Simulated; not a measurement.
# Formation energy of V_Cl in AgCl

A Cl vacancy (V_Cl) in AgCl (Fm3̄m), in a supercell of 54 atoms. The total energies were computed with r²SCAN. Zero on the horizontal axis is the valence edge.

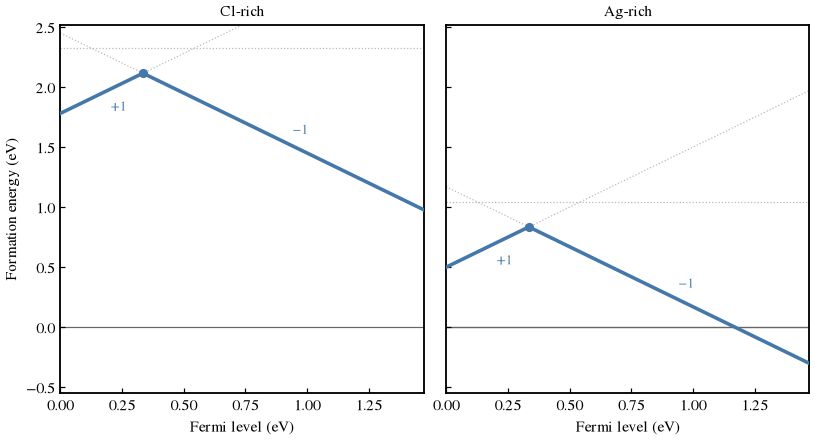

As the Fermi level rises through the gap, the lowest state goes +1 → −1. The transition level is ε(+1/−1) = 0.33 eV, counted from the valence edge. 0 is never the lowest state: the defect goes from +1 straight to −1, which is called negative-U behaviour. Going from Cl-rich to Ag-rich conditions lowers all formation energies by 1.28 eV and leaves the transition levels where they are. Dotted lines continue the other charge states. Under Ag-rich conditions the energy falls below zero for some positions of the Fermi level, where the crystal would take up the defect by itself. Compounds other than the host aren't considered in these limits. Charge states from +1 to −1 were run. The corrections for finite cell size reach 0.24 eV. The gap is 1.47 eV in r²SCAN, as a rule still less than the measured one.

Wall times in the study that this comes from, which may hold more runs than are used here, all on 4 threads of Arm Neoverse V2, shared host:

| run | level | formula | atoms | charge | k-mesh | cutoff | runs | wall time |
| --- | --- | --- | --- | --- | --- | --- | --- | --- |
| relaxation of atoms | r2SCAN | Ag27Cl26 | 53 | -1 | 1×1×1 | 500 eV | 1 | 4.9 min |
| relaxation of atoms | r2SCAN, spin-polarised | Ag27Cl26 | 53 | 0 | 1×1×1 | 500 eV | 1 | 11 min |
| relaxation of atoms | r2SCAN | Ag27Cl26 | 53 | +1 | 1×1×1 | 500 eV | 1 | 2.4 min |
| SCF and bands | r2SCAN | AgCl | 2 | 0 | 3×3×3 | 500 eV | 1 | 1.5 s |
| SCF, from a saved state | r2SCAN | Ag27Cl26 | 53 | -1 | 2×2×2 | 500 eV | 1 | 3.4 min |
| SCF, from a saved state | r2SCAN, spin-polarised | Ag27Cl26 | 53 | 0 | 2×2×2 | 500 eV | 2 | 9.3 to 10 min each |
| SCF and fields at the nuclei, from a saved state | r2SCAN, spin-polarised | Ag27Cl26 | 53 | 0 | 2×2×2 | 500 eV | 1 | 9.2 min |
| SCF, from a saved state | r2SCAN | Ag27Cl26 | 53 | +1 | 2×2×2 | 500 eV | 1 | 3.7 min |
| SCF and bands | r2SCAN | AgCl | 2 | 0 | 6×6×6 | 500 eV | 1 | 1.8 s |
| place-levels (post-processing) | r2SCAN | Ag27Cl26 | 53 | 0 | – | – | 1 | 0.25 s |

Each time is that of one step. Some steps read the files of earlier runs, which need not all be listed here.
